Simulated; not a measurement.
**CH3FZn: single points with varied inputs**

Aim: run CH3FZn under a spread of inputs, and see what each costs and gives.

Program: an electronic-structure code, Gaussian basis. Level of theory: the settings change from run to run. These are calculated values, not measurements.

## 1. The relaxed structure

The structure was relaxed beforehand with PBE0-D4 in a triple-zeta def2 set.

SMILES `F[CH2][ZnH]`, 6 atoms, charge 0, spin multiplicity 1.

Atoms are counted from 1 here; the program's logs count them from 0.

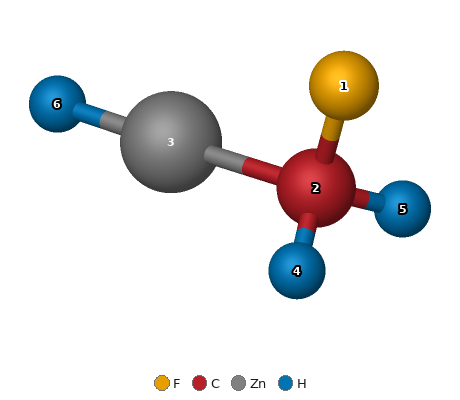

The structure; fluorine amber, carbon red, zinc grey, hydrogen blue; atoms are numbered from 1 in the order of the file.

## 2. LC-wPBE/cc-pVTZ

Set apart from the defaults: high accuracy.

in.yaml reads:

```yaml
crystal:
  periodic: [false, false, false]
  atoms:
    - {symbol: F, position_ang: [-0.315857, -0.218018, -1.676924]}
    - {symbol: C, position_ang: [0.027797, -0.605981, -0.373137]}
    - {symbol: Zn, position_ang: [0.014312, 0.981310, 0.796996]}
    - {symbol: H, position_ang: [1.009928, -1.087847, -0.423927]}
    - {symbol: H, position_ang: [-0.690796, -1.370710, -0.059818]}
    - {symbol: H, position_ang: [-0.003286, 2.237246, 1.690510]}
basis:
  gaussian: {orbitals: cc-pVTZ}
hamiltonian: {xc: {name: LC-wPBE}}
accuracy: high
output: {forces: true}
```

Run with:

```console
$ dft run in.yaml --threads 2 --pin off --events-out ev --progress --plain --max-ram 4352MiB
```

Output:

```text
Functional definition: LC-wPBE
  name "LC-wPBE"
  cite "Vydrov & Scuseria, J. Chem. Phys. 125, 234109 (2006) doi:10.1063/1.2409292"
  cite "Heyd & Scuseria, J. Chem. Phys. 120, 7274 (2004) doi:10.1063/1.1668634"
  cite "Ernzerhof & Perdew, J. Chem. Phys. 109, 3313 (1998) doi:10.1063/1.476928"
  cite "Perdew, Burke & Ernzerhof, Phys. Rev. Lett. 77, 3865 (1996) doi:10.1103/PhysRevLett.77.3865"
  parent pbe
  parameter omega = 0.4/bohr
  exchange = pbe_x_sr(omega) + exact_x_lr(omega)
  correlation = pbe_c
2874 factors; integrals over basis functions are off by at most 3.8e-9 eV
508 factors; integrals over basis functions are off by at most 2.4e-9 eV
mean field evaluation 1: about -52213.3549 eV, gradient 4.4e1 eV
mean field evaluation 2: about -52212.8690 eV, gradient 6.7e1 eV
mean field evaluation 4: about -52215.8463 eV, gradient 2.3e0 eV
mean field evaluation 8: about -52215.8627 eV, gradient 3.1e-1 eV
mean field evaluation 16: about -52215.8629 eV, gradient 5.5e-5 eV
mean field -52215.86289225 eV, -1918.8975681072 hartree, gradient 6.6e-8 eV, S^2 0.000000; 0 other end points of the search recorded, 0 dependent functions left out
the calculation of the forces begins
reference -52215.86289225 eV, -1918.8975681072 hartree; 24, 24 occupied and 146, 146 virtual orbitals, 2874 factors
Total energy: -52215.86289225 eV, -1918.8975681072 hartree
Atom 0 at    -0.315857    -0.218018    -1.676924 Å, force    -0.017809     0.020261    -0.067446 eV/Å
Atom 1 at     0.027797    -0.605981    -0.373137 Å, force     0.032174     0.184441     0.293570 eV/Å
Atom 2 at     0.014312     0.981310     0.796996 Å, force    -0.005393    -0.037731    -0.054501 eV/Å
Atom 3 at     1.009928    -1.087847    -0.423927 Å, force    -0.073067     0.015885     0.002372 eV/Å
Atom 4 at    -0.690796    -1.370710    -0.059818 Å, force     0.059086     0.037865    -0.025921 eV/Å
Atom 5 at    -0.003286     2.237246     1.690510 Å, force     0.005010    -0.220722    -0.148073 eV/Å
Dipole moment:     0.090672    -0.132429     0.320642 e Å
```

Wall time 23 s (2 threads of Intel Xeon Platinum 8175M at 2.50GHz, shared host); peak memory 0.75 GiB.

Largest force 0.348 eV/Å, dipole 1.72 D.

## 3. B97M-V/def2-SVP

Options: charge +1, multiplicity 2.

in.yaml: that of step 2 with these lines changed.

```diff
@@ -10,5 +10,6 @@
 basis:
-  gaussian: {orbitals: cc-pVTZ}
-hamiltonian: {xc: {name: LC-wPBE}}
-accuracy: high
+  gaussian: {orbitals: def2-SVP}
+total_charge: 1
+magnetization: {spin_polarized: true, initial_magnetization: 1}
+hamiltonian: {xc: {name: B97M-V}}
 output: {forces: true}
```

The command is unchanged.

Output:

```text
Functional definition: B97M-V
  name "B97M-V"
  cite "Mardirossian & Head-Gordon, J. Chem. Phys. 142, 074111 (2015) doi:10.1063/1.4907719"
  cite "Becke, J. Chem. Phys. 107, 8554 (1997) doi:10.1063/1.475007"
  cite "Vydrov & Van Voorhis, J. Chem. Phys. 133, 244103 (2010) doi:10.1063/1.3521275"
  # Of w^i u^j: cxij and so on, Table III.
  parameter cx00 = 1.000
  parameter cx01 = 1.308
  parameter cx02 = 1.901
  parameter cx10 = 0.416
  parameter cx11 = 3.070
  parameter css00 = 1.000
  parameter css02 = -1.855
  parameter css10 = -5.668
  parameter css32 = -20.497
  parameter css42 = -20.364
  parameter cos00 = 1.000
  parameter cos01 = 1.573
  parameter cos03 = -6.298
  parameter cos10 = 2.535
  parameter cos32 = -6.427
  parameter b = 6.0
  parameter c = 0.01
  gx(w, u) = cx00 + cx01*u + cx02*u^2 + (cx10 + cx11*u)*w
  gss(w, u) = css00 + css02*u^2 + css10*w + (css32*w^3 + css42*w^4)*u^2
  gos(w, u) = cos00 + cos01*u + cos03*u^3 + cos10*w + cos32*w^3*u^2
  exchange = spin_sum(e_x_unif_s*gx(b97_w, b97_u_x))
  correlation = spin_sum(e_c_pw_mod_same_spin*gss(b97_w, b97_u_same))
      + integral(e_c_pw_mod_opposite_spin*gos(b97_w_opposite, b97_u_opposite)) + vv10(b, c)
838 factors; their error is unknown
mean field evaluation 1: about -52171.3049 eV, gradient 6.6e1 eV
mean field evaluation 2: about -51799.6362 eV, gradient 1.9e2 eV
mean field evaluation 4: about -52187.0890 eV, gradient 3.4e1 eV
mean field evaluation 8: about -52191.0864 eV, gradient 3.1e-1 eV
mean field evaluation 16: about -52191.0409 eV, gradient 3.4e-4 eV
mean field evaluation 32: about -52190.2933 eV, gradient 3.4e0 eV
mean field -52191.04089899 eV, -1917.9853766797 hartree, gradient 3.7e-5 eV, S^2 0.755635; 1 other end points of the search recorded, 0 dependent functions left out
the calculation of the forces begins
reference -52191.04096604 eV, -1917.9853791440 hartree; 24, 23 occupied and 50, 51 virtual orbitals, 838 factors
Total energy: -52191.04096604 eV, -1917.9853791440 hartree
Atom 0 at    -0.315857    -0.218018    -1.676924 Å, force     0.594026    -0.229395     2.596448 eV/Å
Atom 1 at     0.027797    -0.605981    -0.373137 Å, force    -0.588205    -1.824013    -4.164494 eV/Å
Atom 2 at     0.014312     0.981310     0.796996 Å, force    -0.016814     0.620226     0.403299 eV/Å
Atom 3 at     1.009928    -1.087847    -0.423927 Å, force     0.677926     0.664632     0.304669 eV/Å
Atom 4 at    -0.690796    -1.370710    -0.059818 Å, force    -0.669523     0.440524     0.593144 eV/Å
Atom 5 at    -0.003286     2.237246     1.690510 Å, force     0.002590     0.328025     0.266933 eV/Å
Dipole moment:     0.115365    -0.252824     0.342450 e Å
```

It took 10 s on 2 threads of Intel Xeon Platinum 8175M at 2.50GHz, shared host; peak memory 0.26 GiB.

Largest force 4.584 eV/Å, ⟨S²⟩ 0.756.

## 4. PBE-QIDH/cc-pVTZ-DK

This run has charge +1, multiplicity 2, high accuracy, the search for lower states set to light.

in.yaml: that of step 3 with these lines changed.

```diff
@@ -10,6 +10,8 @@
 basis:
-  gaussian: {orbitals: def2-SVP}
+  gaussian: {orbitals: cc-pVTZ-DK}
 total_charge: 1
 magnetization: {spin_polarized: true, initial_magnetization: 1}
-hamiltonian: {xc: {name: B97M-V}}
+hamiltonian: {xc: {name: PBE-QIDH}}
+accuracy: high
+scf: {lower_state_search: light}
 output: {forces: true}
```

The command is unchanged.

Output:

```text
Functional definition: PBE-QIDH
  name "PBE-QIDH"
  cite "Brémond, Sancho-García, Pérez-Jiménez & Adamo, J. Chem. Phys. 141, 031101 (2014) doi:10.1063/1.4890314"
  cite "Perdew, Burke & Ernzerhof, Phys. Rev. Lett. 77, 3865 (1996) doi:10.1103/PhysRevLett.77.3865"
  parameter a = 3^(-1/3)
  parameter c = 1/3
  exchange = (1 - a)*pbe_x + a*exact_x
  correlation = (1 - c)*pbe_c + c*(mp2_os + mp2_ss)
2872 factors; integrals over basis functions are off by at most 3.9e-9 eV
mean field evaluation 1: about -52626.9606 eV, gradient 5.0e1 eV
mean field evaluation 2: about -52627.0298 eV, gradient 5.0e1 eV
mean field evaluation 4: about -52636.6092 eV, gradient 1.1e1 eV
mean field evaluation 8: about -52637.4313 eV, gradient 1.0e0 eV
mean field evaluation 16: about -52637.4579 eV, gradient 4.4e-2 eV
mean field evaluation 32: about -52637.4579 eV, gradient 1.1e-6 eV
mean field -52637.45792755 eV, -1934.3908998872 hartree, gradient 5.7e-8 eV, S^2 0.781830; 2 other end points of the search recorded, 0 dependent functions left out
7 core orbitals not correlated: weight in the atoms' cores, before any rotation towards them, 1.000 or more for the frozen orbitals, at most 0.000 for the correlated occupied ones
reference -52637.45792884 eV, -1934.3908999345 hartree; 17, 16 occupied and 146, 147 virtual orbitals, 2872 factors
second order -39.12505577 eV of doubles, -0.00000000 eV of singles
the calculation of the forces begins
Total energy: -52650.49961410 eV, -1934.8701730277 hartree
Relativity: scalar
Atom 0 at    -0.315857    -0.218018    -1.676924 Å, force     0.729300    -0.224734     3.231925 eV/Å
Atom 1 at     0.027797    -0.605981    -0.373137 Å, force    -0.612638    -2.570087    -4.858225 eV/Å
Atom 2 at     0.014312     0.981310     0.796996 Å, force    -0.038581     1.152076     0.714807 eV/Å
Atom 3 at     1.009928    -1.087847    -0.423927 Å, force     0.436654     0.990381     0.397139 eV/Å
Atom 4 at    -0.690796    -1.370710    -0.059818 Å, force    -0.525345     0.830381     0.603094 eV/Å
Atom 5 at    -0.003286     2.237246     1.690510 Å, force     0.010610    -0.178017    -0.088740 eV/Å
Dipole moment:     0.123473    -0.320614     0.327658 e Å
```

Run time: 92 s. Hardware: 2 threads of Intel Xeon Platinum 8175M at 2.50GHz, shared host; peak memory 1.3 GiB.

Largest force 5.530 eV/Å, ⟨S²⟩ 0.782.

## 5. PBE0-DH/aug-pcseg-2

Set apart from the defaults: charge -1, multiplicity 2, a grid of angular degree 23, the search for lower states set to light.

in.yaml: that of step 4 with these lines changed.

```diff
@@ -10,8 +10,6 @@
 basis:
-  gaussian: {orbitals: cc-pVTZ-DK}
-total_charge: 1
+  gaussian: {orbitals: aug-pcseg-2, final_grid: {core_spheres: 8, valence_spheres: 7, degree: 23}}
+total_charge: -1
 magnetization: {spin_polarized: true, initial_magnetization: 1}
-hamiltonian: {xc: {name: PBE-QIDH}}
-accuracy: high
+hamiltonian: {xc: {name: PBE0-DH}}
 scf: {lower_state_search: light}
-output: {forces: true}
```

Launched as before.

Output:

```text
Functional definition: PBE0-DH
  name "PBE0-DH"
  cite "Brémond & Adamo, J. Chem. Phys. 135, 024106 (2011) doi:10.1063/1.3604569"
  cite "Perdew, Burke & Ernzerhof, Phys. Rev. Lett. 77, 3865 (1996) doi:10.1103/PhysRevLett.77.3865"
  parameter a = 1/2
  parameter c = 1/8
  exchange = (1 - a)*pbe_x + a*exact_x
  correlation = (1 - c)*pbe_c + c*(mp2_os + mp2_ss)
1649 factors; integrals over basis functions are off by at most 1.3e-3 eV
mean field evaluation 1: about -52203.1726 eV, gradient 3.2e1 eV
mean field evaluation 2: about -52203.3321 eV, gradient 3.2e1 eV
mean field evaluation 4: about -52206.6825 eV, gradient 4.3e0 eV
mean field evaluation 8: about -52206.7539 eV, gradient 6.2e-1 eV
mean field evaluation 16: about -52206.7765 eV, gradient 5.3e-2 eV
mean field evaluation 32: about -52206.7786 eV, gradient 4.4e-4 eV
mean field evaluation 64: about -52206.7786 eV, gradient 4.3e-6 eV
mean field evaluation 96: about -52206.7786 eV, gradient 3.0e-3 eV
mean field evaluation 128: about -52206.7743 eV, gradient 2.5e-1 eV
mean field evaluation 160: about -52206.5373 eV, gradient 6.4e-1 eV
mean field -52206.77860830 eV, -1918.5637268294 hartree, gradient 4.8e-6 eV, S^2 0.750199; 11 other end points of the search recorded, 0 dependent functions left out
7 core orbitals not correlated: weight in the atoms' cores, before any rotation towards them, 1.000 or more for the frozen orbitals, at most 0.000 for the correlated occupied ones
reference -52206.77862956 eV, -1918.5637276107 hartree; 18, 17 occupied and 217, 218 virtual orbitals, 1649 factors
second order -37.11567096 eV of doubles, -0.00000000 eV of singles
Total energy: -52211.41808843 eV, -1918.7342245794 hartree
```

Run time: 2.2 min. Hardware: 2 threads of Intel Xeon Platinum 8175M at 2.50GHz, shared host; peak memory 1.1 GiB.

⟨S²⟩ 0.750.

(Part 1 of 2 ends here.)
